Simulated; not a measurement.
# How the atoms sit in Rb₄CdCl₆

Rb₄CdCl₆, trigonal, space group R3̄c (No. 167), a = 11.998 Å and c = 15.129 Å. The picture shows the structure after relaxing cell and atoms with LDA.

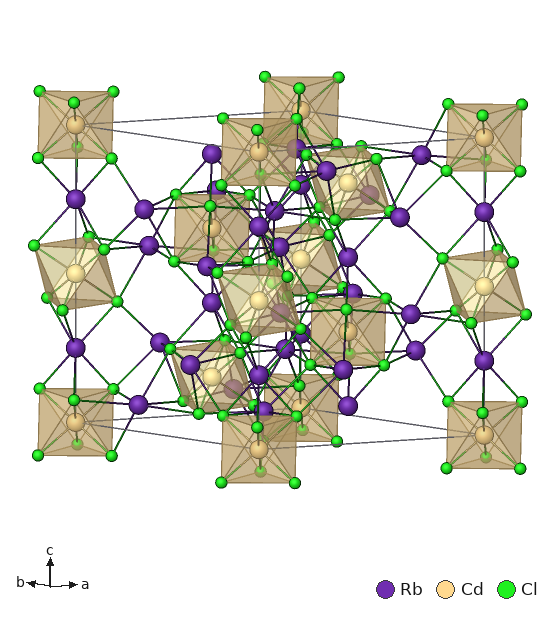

The Cd atoms sit inside the shaded polyhedra. Thin lines mark the conventional cell. Atoms beyond the cell are drawn where they complete the neighbours of those inside.

Of the 24 Rb atoms in the cell, 6 have six Cl neighbours, 3.12 Å away. The other 18 have eight Cl neighbours, 3.22–3.34 Å away. Around each Cd lie six Cl, at the corners of a regular octahedron, 2.61 Å away. No two CdCl₆ octahedra have an atom in common. Each Cl is bound to one Cd and five Rb. The bonds link all atoms into one three-dimensional net.

The conventional cell holds 6 formula units in 1886.2 Å³, which makes a density of 3.52 g/cm³. The structure is taken as given: this run doesn't tell whether it is the form that the compound takes at room conditions.

Measured cost: 37 s on 4 threads of Arm Neoverse V1, shared host (cell relaxation, LDA, Rb4CdCl6, 22 atoms, k-mesh 3×3×3, cutoff 420 eV).
